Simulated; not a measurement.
## Polarisability and absorbance of two-dimensional TiSe2 (model structure)

Wanted: the polarisability per area and the absorbance of a TiSe2 (model structure) sheet. The cell was made here by substitution or stacking, whether or not such a phase is known.

Method: DFT, PBE, plane-wave PAW, default files, scalar-relativistic, independent-particle optical response without local fields.

## 1. Set-up

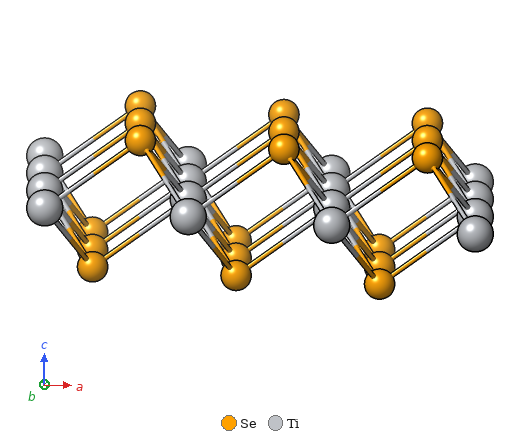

The cell as given, nearly edge on (selenium orange, titanium light grey). 3×3×1 cells are drawn. Some periodic images of atoms are drawn too.

The cell holds 3 atoms: 2 Se and 1 Ti. Cell: a = 3.676 Å, b = 3.676 Å, c = 29.815 Å, α = 90.0°, β = 90.0°, γ = 120.0°. All S replaced by Se in a single layer of TiS2. Vacuum lies along c. The height across the vacuum is the one that the program set for its solve, not the one typed.

## 2. Relaxation

The structure was built or cut out here, so it is relaxed before any spectrum is computed.

This step: DFT, PBE, plane-wave PAW, default files, scalar-relativistic, relaxation.

The input, input.yaml:

```yaml
crystal:
  lattice:
    - [3.67572825, 0.0, 0.0]
    - [-1.83786413, 3.18327404, 0.0]
    - [0.0, 0.0, 18.80316428]
  atoms:
    - { symbol: Se, position: [0.66666667, 0.33333333, 0.57997908] }
    - { symbol: Se, position: [0.33333333, 0.66666667, 0.42002092] }
    - { symbol: Ti, position: [0.0, 0.0, 0.50009908] }
  periodic: [true, true, false]
kpoints:
  mp_grid: { grid: [7, 7, 1] }
scf:
  occupations: { method: fermi_dirac, width: 0.05 }
hamiltonian:
  xc: pbe
  pseudopotentials: { kind: paw }
output:
  forces: true
  stress: true
relax:
  f_tol: 0.02
  max_steps: 50
  cell: {}
```

On the command line:

```bash
$ dft run input.yaml --threads 4 --pin off --max-ram 8192MiB --backend cpu --events-out ev --progress --plain --runs-dir out
```

Numbers of over 12 decimals in the logs are rounded to 6 here.

Log:

```text
Warning: crystal.periodic: the lattice vector that does not repeat stood 0.000° off the slab's normal, 18.803 Å along it as the deck builds it. The run solves the slab on a vector along the normal, 29.815 Å long, with every atom where it was (on the deck's vector they left 15.80 Å outside them, and the widest stretch free of ions among them is 1.51 Å). A fractional position that the run reports is one of the run's ce [...]
crystal.periodic: the lattice vector that does not repeat stood 0.000° off the slab's normal, 18.803 Å along it as the deck builds it. The run solves the slab on a vector along the normal, 29.815 Å long, with every atom where it was (on the deck's vector they left 15.80 Å outside them, and the widest stretch free of ions among them is 1.51 Å). A fractional position that the run reports is one of the run's cell, which [...]
Engine: dft, aarch64-unknown-linux-gnu
Pseudopotentials: kind: paw
Pseudopotential: Se, paw, valence charge 16, recommended cutoff 420 eV (normal), Se.paw
Pseudopotential: Ti, paw, valence charge 12, recommended cutoff 420 eV (normal), Ti.paw
Functional definition: PBE
  parameter kappa = 0.804
  parameter beta = 0.066725
  exchange = pbe_x(kappa = kappa, mu = beta*pi^2/3)
  correlation = pbe_c(beta = beta)
Crystal: 3 atoms, lattice volume = 348.866 Å³
Basis set: ecut = 420 eV, 6831 PW (Γ), exchange–correlation on 50×50×400 points (8 copies of the dense FFT grid, shifted against one another)
Bands: 27, of which v1, the nominal top of the filled ones, is band 22 counted from 1 (21 counted from 0)
Symmetry: 6 space group operations
Space group: P3m1 (ITA 156), of the structure as read, at distance tolerance 7.0e-5 Å
k-points: 8 of 49 (time reversal used)
Non-local potential: Se, projectors of the file, l = 0: 2, l = 1: 2, l = 2: 3, l = 3: 1
Non-local potential: Ti, projectors of the file, l = 0: 3, l = 1: 2, l = 2: 3, l = 3: 1
PAW form: soft (Blöchl's): semilocal exchange-correlation on the pseudo side does not see the compensation charge
PAW one-centre angular grid: Se, 590 points (default); XC on 64 Gauss nodes
PAW one-centre angular grid: Ti, 590 points (default); XC on 64 Gauss nodes
Initial density: superposition of atomic densities (neutral atoms: chi_scale 0, normalization atom), corrected by the library's trained network
Initial wavefunctions: pseudopotential atomic-orbital guess
Functional: x = pbe(κ = 0.804, μ = 0.219515), c = pbe(β = 0.066725)
SCF iter   1: F=—  HF=-13441.115296 eV  |F-HF|=—  |Δ(HF+E_count)|=         —  Δρ=9.69e-4  dr2=3.75e-3  ethr=1.77e-3  ⟨swp⟩=11.1  Hψ=1215  notcnv=0
preconditioner: auto → LDOS  [insulator: Δε(μ)=0.696 eV  Ē_g=6.718 eV  σ=0.050 eV  W_gap=0.73  n_scr=18 (ndim 8)  ℏωp=8.0 eV  f_vac=0.775  D(μ)=1.25/eV (n_scr^D=6)  ε∞_Penn≈2.4  β→1.0]
SCF iter   2: F=—  HF=-13441.112025 eV  |F-HF|=—  |Δ(HF+E_count)|=   3.27e-3  Δρ=4.50e-4  dr2=6.58e-4  ethr=8.53e-6  ⟨swp⟩=3.5  Hψ=606  notcnv=0
SCF iter   3: F=—  HF=-13441.112034 eV  |F-HF|=—  |Δ(HF+E_count)|=   8.87e-6  Δρ=2.68e-4  dr2=3.73e-4  ethr=1.50e-6  ⟨swp⟩=3.0  Hψ=468  notcnv=0
SCF iter   4: F=—  HF=-13441.111994 eV  |F-HF|=—  |Δ(HF+E_count)|=   3.95e-5  Δρ=8.20e-5  dr2=2.82e-5  ethr=8.47e-7  ⟨swp⟩=1.9  Hψ=274  notcnv=0
SCF iter   5: F=—  HF=-13441.111986 eV  |F-HF|=—  |Δ(HF+E_count)|=   7.75e-6  Δρ=2.15e-5  dr2=2.27e-6  ethr=6.40e-8  ⟨swp⟩=2.8  Hψ=389  notcnv=0
SCF iter   6: F=—  HF=-13441.111986 eV  |F-HF|=—  |Δ(HF+E_count)|=   3.97e-7  Δρ=4.48e-6  dr2=1.05e-7  ethr=5.17e-9  ⟨swp⟩=3.2  Hψ=406  notcnv=0
SCF iter   7: F=-13441.111986 eV  HF=-13441.111986 eV  |F-HF|=5.53e-8  |Δ(HF+E_count)|=   2.00e-7  Δρ=1.48e-6  dr2=1.47e-8  ethr=2.27e-10  ⟨swp⟩=6.1  Hψ=844  notcnv=0
SCF 1 converged in 7 iterations: F = -13441.111986 eV  dr2 = 1.47e-8
  greatest PAW one-centre occupation: 1.000 electrons in one spin orbital (limit 2), on the Se atom at site 0 (counted from 0), in its partial waves of l = 2
relax step   1: F+E_penalty+E_count = -13441.11198633 eV  Δ(F+E_penalty+E_count) = +0.000e0 eV  max|allowed force component| = 9.591e-2 eV/Å  Δτ_max = 0.0000 Å  P = -2.904 N/m  Ω = 348.866 Å³  fix = [c, alpha, beta]  reactions: c -0.000 N/m  (7 SCF iters, dr2 threshold 1.00e-7 eV, accepted)
Crystal: 3 atoms, lattice volume = 327.527 Å³
Basis set: ecut = 420 eV, 6285 PW (Γ), exchange–correlation on 50×50×400 points (8 copies of the dense FFT grid, shifted against one another)
Initial density: handed on by an earlier stage of this run
Initial wavefunctions: those handed on with the density
iter 1 solved again at ethr=8.64e-5 eV; its pass at ethr=3.10e-3 eV (dr2=3.80e-2 eV) is discarded
SCF iter   1: F=—  HF=-13441.194160 eV  |F-HF|=—  |Δ(HF+E_count)|=         —  Δρ=1.94e-3  dr2=3.95e-2  ethr=8.64e-5  ⟨swp⟩=3.0  Hψ=1438  notcnv=0
preconditioner: auto → LDOS  [insulator: Δε(μ)=0.423 eV  Ē_g=6.890 eV  σ=0.050 eV  W_gap=0.68  n_scr=18 (ndim 8)  ℏωp=8.2 eV  f_vac=0.770  D(μ)=1.12/eV (n_scr^D=6)  ε∞_Penn≈2.4  β→1.0]
SCF iter   2: F=—  HF=-13441.197655 eV  |F-HF|=—  |Δ(HF+E_count)|=   3.50e-3  Δρ=2.27e-3  dr2=6.65e-2  ethr=8.64e-5  ⟨swp⟩=3.0  Hψ=394  notcnv=0
SCF iter   3: F=—  HF=-13441.188985 eV  |F-HF|=—  |Δ(HF+E_count)|=   8.67e-3  Δρ=3.30e-4  dr2=5.81e-4  ethr=8.64e-5  ⟨swp⟩=2.5  Hψ=314  notcnv=0
SCF iter   4: F=—  HF=-13441.188704 eV  |F-HF|=—  |Δ(HF+E_count)|=   2.81e-4  Δρ=1.16e-4  dr2=1.13e-4  ethr=1.32e-6  ⟨swp⟩=3.8  Hψ=419  notcnv=0
SCF iter   5: F=—  HF=-13441.188743 eV  |F-HF|=—  |Δ(HF+E_count)|=   3.92e-5  Δρ=3.00e-5  dr2=1.09e-5  ethr=2.56e-7  ⟨swp⟩=2.0  Hψ=295  notcnv=0
SCF iter   6: F=—  HF=-13441.188743 eV  |F-HF|=—  |Δ(HF+E_count)|=   3.33e-8  Δρ=8.11e-6  dr2=5.26e-7  ethr=2.47e-8  ⟨swp⟩=3.1  Hψ=331  notcnv=0
SCF iter   7: F=-13441.188743 eV  HF=-13441.188743 eV  |F-HF|=3.67e-9  |Δ(HF+E_count)|=   1.34e-7  Δρ=2.91e-6  dr2=7.29e-8  ethr=6.82e-10  ⟨swp⟩=6.6  Hψ=877  notcnv=0
SCF 2 converged in 7 iterations: F = -13441.188743 eV  dr2 = 7.29e-8
  greatest PAW one-centre occupation: 1.000 electrons in one spin orbital (limit 2), on the Se atom at site 1 (counted from 0), in its partial waves of l = 2
relax step   2: F+E_penalty+E_count = -13441.18874348 eV  Δ(F+E_penalty+E_count) = -7.676e-2 eV  max|allowed force component| = 1.292e-1 eV/Å  Δτ_max = 0.0499 Å  P = -0.824 N/m  Ω = 327.527 Å³  energy of the carried Pulay correction = +2.973e-4 eV  fix = [c, alpha, beta]  reactions: c -0.000 N/m  (7 SCF iters, dr2 threshold 3.00e-7 eV, accepted)
Crystal: 3 atoms, lattice volume = 321.688 Å³
Basis set: ecut = 420 eV, 6225 PW (Γ), exchange–correlation on 50×50×400 points (8 copies of the dense FFT grid, shifted against one another)
iter 1 solved again at ethr=8.97e-5 eV; its pass at ethr=3.10e-3 eV (dr2=3.95e-2 eV) is discarded
SCF iter   1: F=—  HF=-13441.182880 eV  |F-HF|=—  |Δ(HF+E_count)|=         —  Δρ=2.11e-3  dr2=4.40e-2  ethr=8.97e-5  ⟨swp⟩=2.0  Hψ=1298  notcnv=0
preconditioner: auto → LDOS  [insulator: Δε(μ)=0.463 eV  Ē_g=7.063 eV  σ=0.050 eV  W_gap=0.68  n_scr=18 (ndim 8)  ℏωp=8.3 eV  f_vac=0.773  D(μ)=1.12/eV (n_scr^D=6)  ε∞_Penn≈2.4  β→1.0]
SCF iter   2: F=—  HF=-13441.185924 eV  |F-HF|=—  |Δ(HF+E_count)|=   3.04e-3  Δρ=2.86e-3  dr2=7.13e-2  ethr=8.97e-5  ⟨swp⟩=2.6  Hψ=331  notcnv=0
SCF iter   3: F=—  HF=-13441.178144 eV  |F-HF|=—  |Δ(HF+E_count)|=   7.78e-3  Δρ=5.92e-4  dr2=2.43e-3  ethr=8.97e-5  ⟨swp⟩=3.0  Hψ=323  notcnv=0
SCF iter   4: F=—  HF=-13441.177665 eV  |F-HF|=—  |Δ(HF+E_count)|=   4.78e-4  Δρ=1.52e-4  dr2=3.28e-4  ethr=5.52e-6  ⟨swp⟩=2.1  Hψ=296  notcnv=0
SCF iter   5: F=—  HF=-13441.177582 eV  |F-HF|=—  |Δ(HF+E_count)|=   8.30e-5  Δρ=5.96e-5  dr2=5.13e-5  ethr=7.46e-7  ⟨swp⟩=3.0  Hψ=348  notcnv=0
SCF iter   6: F=—  HF=-13441.177580 eV  |F-HF|=—  |Δ(HF+E_count)|=   2.04e-6  Δρ=1.94e-5  dr2=5.35e-6  ethr=1.17e-7  ⟨swp⟩=3.0  Hψ=375  notcnv=0
SCF iter   7: F=-13441.177580 eV  HF=-13441.177580 eV  |F-HF|=1.86e-7  |Δ(HF+E_count)|=   4.26e-7  Δρ=4.13e-6  dr2=2.67e-7  ethr=6.82e-10  ⟨swp⟩=5.9  Hψ=1098  notcnv=0
SCF 3 converged in 7 iterations: F = -13441.177580 eV  dr2 = 2.67e-7
relax step   3: F+E_penalty+E_count = -13441.17757955 eV  Δ(F+E_penalty+E_count) = +1.116e-2 eV  max|allowed force component| = 4.163e-1 eV/Å  Δτ_max = 0.0376 Å  P = +1.041 N/m  Ω = 321.688 Å³  energy of the carried Pulay correction = +3.820e-4 eV  fix = [c, alpha, beta]  (7 SCF iters, dr2 threshold 3.00e-7 eV, rejected (line search))
[...]
relax step   4: F+E_penalty+E_count = -13441.19278019 eV  Δ(F+E_penalty+E_count) = -4.037e-3 eV  max|allowed force component| = 1.349e-2 eV/Å  Δτ_max = 0.0046 Å  P = -0.205 N/m  Ω = 324.434 Å³  energy of the carried Pulay correction = +3.420e-4 eV  fix = [c, alpha, beta]  reactions: c -0.000 N/m  (10 SCF iters, accepted)
[...]
relax step   5: F+E_penalty+E_count = -13441.19307298 eV  Δ(F+E_penalty+E_count) = -2.928e-4 eV  max|allowed force component| = 2.224e-3 eV/Å  Δτ_max = 0.0018 Å  P = -0.006 N/m  Ω = 323.080 Å³  energy of the carried Pulay correction = +3.617e-4 eV  fix = [c, alpha, beta]  reactions: c -0.000 N/m  (5 SCF iters, dr2 threshold 6.24e-8 eV, accepted)
Basis set: ecut = 420 eV, 6261 PW (Γ), exchange–correlation on 48×48×400 points (8 copies of the dense FFT grid, shifted against one another)
Initial wavefunctions: pseudopotential atomic-orbital guess (no wavefunctions were taken with the density)
iter 1 solved again at ethr=2.34e-6 eV; its pass at ethr=3.10e-3 eV (dr2=1.03e-3 eV) is discarded
SCF iter   1: F=—  HF=-13441.192573 eV  |F-HF|=—  |Δ(HF+E_count)|=         —  Δρ=2.95e-5  dr2=5.48e-7  ethr=2.34e-6  ⟨swp⟩=4.6  Hψ=1843  notcnv=0
eigensolver tolerance schedule: the retry pair's looser diagonalisation over-reported the residual by 1872.79 of it (diagonalisation noise at an unbounded share of the residual, at the tolerance the schedule requests for it); recorded, not acted on — ethr = c·dr2/N_el stays at c = 1.0e-1
preconditioner: auto → LDOS  [insulator: Δε(μ)=0.410 eV  Ē_g=7.002 eV  σ=0.050 eV  W_gap=0.67  n_scr=18 (ndim 8)  ℏωp=8.3 eV  f_vac=0.771  D(μ)=1.12/eV (n_scr^D=6)  ε∞_Penn≈2.4  β→1.0]
SCF iter   2: F=—  HF=-13441.192626 eV  |F-HF|=—  |Δ(HF+E_count)|=   5.35e-5  Δρ=1.84e-5  dr2=1.30e-6  ethr=1.25e-9  ⟨swp⟩=4.8  Hψ=568  notcnv=0
SCF iter   3: F=—  HF=-13441.192626 eV  |F-HF|=—  |Δ(HF+E_count)|=   3.69e-7  Δρ=4.79e-6  dr2=7.60e-8  ethr=1.25e-9  ⟨swp⟩=2.6  Hψ=414  notcnv=0
SCF iter   4: F=—  HF=-13441.192626 eV  |F-HF|=—  |Δ(HF+E_count)|=   6.71e-8  Δρ=1.55e-6  dr2=1.43e-8  ethr=1.73e-10  ⟨swp⟩=3.4  Hψ=413  notcnv=0
SCF iter   5: F=—  HF=-13441.192626 eV  |F-HF|=—  |Δ(HF+E_count)|=   4.98e-9  Δρ=2.98e-7  dr2=1.20e-10  ethr=3.25e-11  ⟨swp⟩=3.1  Hψ=447  notcnv=0
SCF iter   6: F=—  HF=-13441.192626 eV  |F-HF|=—  |Δ(HF+E_count)|=   2.26e-9  Δρ=9.14e-8  dr2=4.10e-11  ethr=1.00e-12  ⟨swp⟩=10.2  Hψ=1298  notcnv=0
SCF iter   7: F=-13441.192626 eV  HF=-13441.192626 eV  |F-HF|=3.82e-10  |Δ(HF+E_count)|=  6.58e-10  Δρ=2.68e-8  dr2=3.16e-12  ethr=1.00e-12  ⟨swp⟩=7.9  Hψ=1045  notcnv=0
SCF 6 converged in 7 iterations: F = -13441.192626 eV  dr2 = 3.16e-12
relax step   6: F+E_penalty+E_count = -13441.19262614 eV  Δ(F+E_penalty+E_count) = +4.468e-4 eV  max|allowed force component| = 2.065e-3 eV/Å  Δτ_max = 0.0000 Å  P = -0.003 N/m  Ω = 323.080 Å³  fix = [c, alpha, beta]  reactions: c -0.000 N/m  stress off target by 2.71e-3 N/m on what of the cell is left free  SCF on the basis re-selected at this cell (its energy is not comparable with the rows above)  (7 SCF iters)
basis re-selected at this cell: Δ(F+E_penalty+E_count) = +4.468e-4 eV, ΔP = +0.003 N/m vs the last step (what re-selecting the basis moved, of the pressure what is left beyond the Pulay correction that the steps carried, after the strain that the cell walked since its last selection, with what the two solves' SCF thresholds leave and, on support functions, any second-order correction that the steps lacked; it is no measure of the basis error at this ecutwfc). The dense FFT grid was sized anew with the basis: this SCF ran on 24×24×200 points, the steps before it on 25×25×200, so part of this shift can come from that change (see relax.cell in the input reference). [rest of the remark cut]
SCF converged after 7 iterations
Free energy (F): -13441.192626 eV
Harris-Foulkes:  -13441.192626 eV  (|F-HF|=3.82e-10)
Internal energy: -13441.184278 eV  (E = F + TS)
E sigma→0 (E₀):  -13441.188452 eV
Entropy (-TS):   -0.008348 eV (-2.783 meV/atom)
Fermi energy:    -5.366615 eV
--- Per-component energies (eV) ---
  E_band       = -1578.314895
  E_kinetic    = 508.360263
  E_local      = -100001.253785  (includes V_loc(G=0)·N_el)
  E_nonlocal   = -1185.241160
  E_hartree    = 49574.728748
  E_xc         = -306.444548
  E_vxc        = -318.969120  (∫ρ·V_xc dr)
  E_paw        = -4868.820477  (= ΣΔE_a)
  E_vpaw       = 269.332382  (= ΣTr[D̂ρ^β])
  E_aug_tail   = -0.001095  (compensation charges beyond the density's cutoff)
  E_ewald      = 42837.487775
  E_smearing   = -0.008348  (= −TS)
  E_closure    = 0.000000  (closes the sum)
  Σ components = -13441.192626   (vs F -13441.192626, Δ=0.00e0)
--- Forces (eV/Å), atoms counted from 1 ---
  atom   1  Se    -0.00000000    -0.00000000    -0.00206515
  atom   2  Se     0.00000000    -0.00000000     0.00196329
  atom   3  Ti     0.00000000     0.00000000     0.00010201
  max |Σ_I F_I| component: 1.52e-7 eV/Å
--- 2D stress c σ (N/m, compression-positive) ---
       -0.002711       0.000000      -0.000000
        0.000000      -0.002711       0.000000
       -0.000000       0.000000      -0.000000
  P = ½ c Tr σ = -0.0027 N/m
--- Relaxed structure (5 steps of the walk, 4 accepted, 1 SCFs on fresh bases) ---
  F+E_penalty+E_count = -13441.19262614 eV   max|allowed force component| = 2.065e-3 eV/Å   (the final SCF, on the basis selected at the relaxed cell)
  cell:  # Å, volume = 323.0804 Å³
    - [3.537280, 2.7780200636362253e-9, 0]
    - [-1.768640, 3.063374, 0]
    - [0, 0, 29.815439]
  atoms:
    - { symbol: Se, position: [0.666667, 0.333333, 0.367344] }
    - { symbol: Se, position: [0.333333, 0.666667, 0.263350] }
    - { symbol: Ti, position: [0, 0, 0.315347] }
```

Wall time 10 s (4 threads of Arm Neoverse V1, shared host); peak memory 0.62 GiB.

With the open boundary the program solves in a cell lengthened to 29.8 Å along the normal; volumes below are of that cell.

Relaxation path:

| step | energy less that of the first step (eV) | largest force component (eV/Å) | volume (Å³) |
| --- | --- | --- | --- |
| 1 | 0.0000 | 0.0959 | 348.87 |
| 2 | -0.0768 | 0.1292 | 327.53 |
| 3 | -0.0656 | 0.4163 | 321.69 |
| 4 | -0.0808 | 0.0135 | 324.43 |
| 5 | -0.0811 | 0.0022 | 323.08 |
| 6* | -0.0806 | 0.0021 | 323.08 |

Relaxation steps marked * repeat the geometry before them on a plane-wave basis chosen anew for their cell, so energy and pressure can jump there. Relaxation step 3 was tried and not accepted.

The run keeps the 6 symmetry operations that it works with, so distortions that break them were not tested.

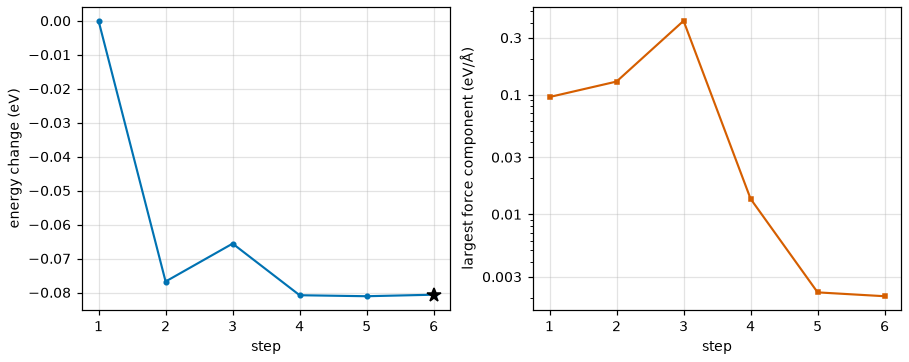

Energy and largest force along the relaxation. Stars mark steps on a basis chosen anew.

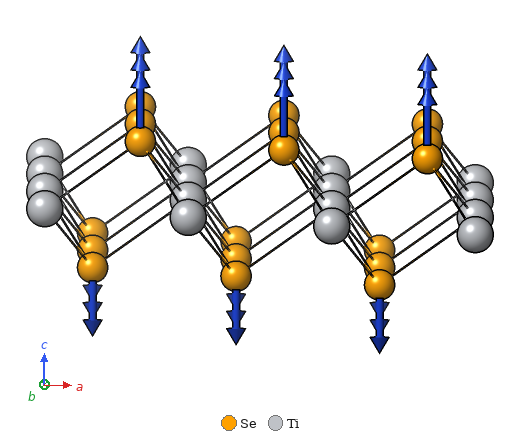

Displacements in the relaxation, exaggerated, measured against the changing cell; the longest in the cell stands for 0.05 Å. 3×3×1 cells are drawn. Some periodic images of atoms are drawn too.

| cell as run | before | after | change |
| --- | --- | --- | --- |
| a (Å) | 3.676 | 3.537 | -3.8 % |
| b (Å) | 3.676 | 3.537 | -3.8 % |

The atoms that moved most (Å, along periodic axes as changes of fractional coordinates times the final cell, across vacuum about the mean position):

| atom | dx | dy | dz | length |
| --- | --- | --- | --- | --- |
| Se1 | 0.000 | 0.000 | 0.047 | 0.047 |
| Se2 | 0.000 | 0.000 | -0.046 | 0.046 |

The relaxed structure:

```cif
data_structure
_symmetry_space_group_name_H-M 'P 1'
_symmetry_Int_Tables_number 1
_cell_length_a 3.5373
_cell_length_b 3.5373
_cell_length_c 29.8154
_cell_angle_alpha 90.000
_cell_angle_beta 90.000
_cell_angle_gamma 120.000
_cell_volume 323.08
loop_
_atom_site_label
_atom_site_type_symbol
_atom_site_fract_x
_atom_site_fract_y
_atom_site_fract_z
_atom_site_occupancy
Se1 Se 0.66667 0.33333 0.36734 1
Se2 Se 0.33333 0.66667 0.26335 1
Ti3 Ti 0.00000 0.00000 0.31535 1
```

The relaxation ends with a largest force component of 0.0021 eV/Å.

(Part 1 of 2 ends here.)

[Logs are printed without paths, hosts, clocks, repeated set-up lines and the standing remarks that a program may print on its own settings, such as how far it seeks lower states.]

[Hosts, paths, dates, database ids (printed as entryN), source tags and the programs' standing remarks are cut or masked in the printed files.]
